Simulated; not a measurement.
# The crystal structure of SrMoO₄

SrMoO₄, tetragonal, space group I4₁/a (No. 88), with a = 5.544 Å and c = 12.489 Å. Cell and atoms were relaxed with RPBE.

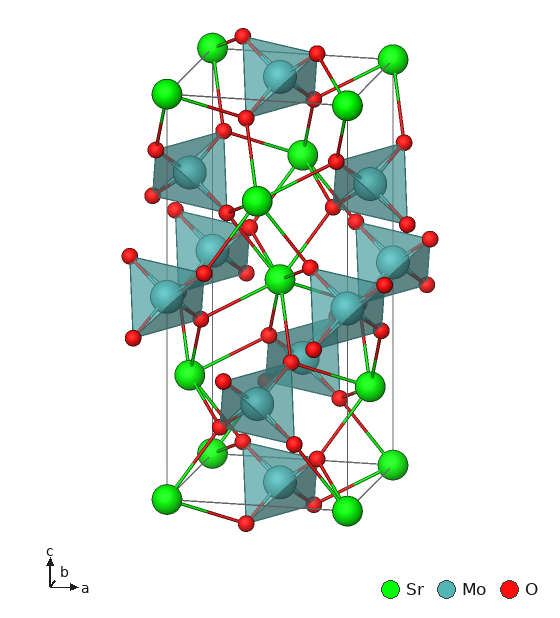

The Mo atoms sit inside the shaded polyhedra. Thin lines mark the conventional cell. Atoms beyond the cell are drawn where they complete the neighbours of those inside.

Around each Sr lie eight O, 2.68–2.71 Å away. Each Mo has four O neighbours, 1.79 Å away, at the corners of a tetrahedron. No two MoO₄ tetrahedra have an atom in common. Each O is bound to one Mo and two Sr. The bonds link all atoms into one three-dimensional net.

The conventional cell holds 4 formula units in 383.9 Å³, which makes a density of 4.28 g/cm³.

Measured cost: 76 s on 4 threads of Arm Neoverse V1, shared host (cell relaxation, RPBE, SrMoO4, 12 atoms, k-mesh 6×6×6, cutoff 420 eV).
